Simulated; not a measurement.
# Neighbours in SrGa₂, shell by shell

SrGa₂ (space group P6/mmm, No. 191); a = 4.298 Å and c = 4.685 Å. This is the relaxed structure, by PBEsol.

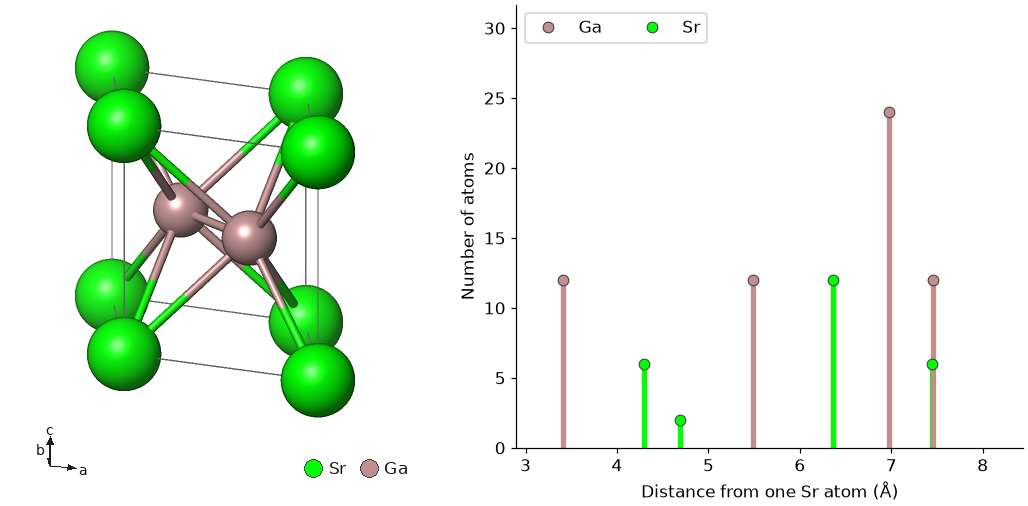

Counting outward from one Sr, the atoms come in shells: 12 Ga at 3.41 Å, 6 Sr at 4.30 Å, 2 Sr at 4.69 Å and 12 Ga at 5.49 Å. These are the distances at which a pair distribution function of the crystal peaks. The nearest other Sr atoms lie 4.30 Å away, 1.26 times as far as the first shell.

| distance (Å) | element | atoms |
| --- | --- | --- |
| 3.413 | Ga | 12 |
| 4.298 | Sr | 6 |
| 4.685 | Sr | 2 |
| 5.488 | Ga | 12 |
| 6.358 | Sr | 12 |
| 6.971 | Ga | 24 |
| 7.445 | Sr | 6 |
| 7.453 | Ga | 12 |

Whether SrGa₂ takes this structure at room conditions isn't tested here.

Measured cost: 25 s on 1 thread of Arm Neoverse V1, shared host (cell relaxation, PBEsol, SrGa2, 3 atoms, k-mesh 10×10×8, cutoff 420 eV).
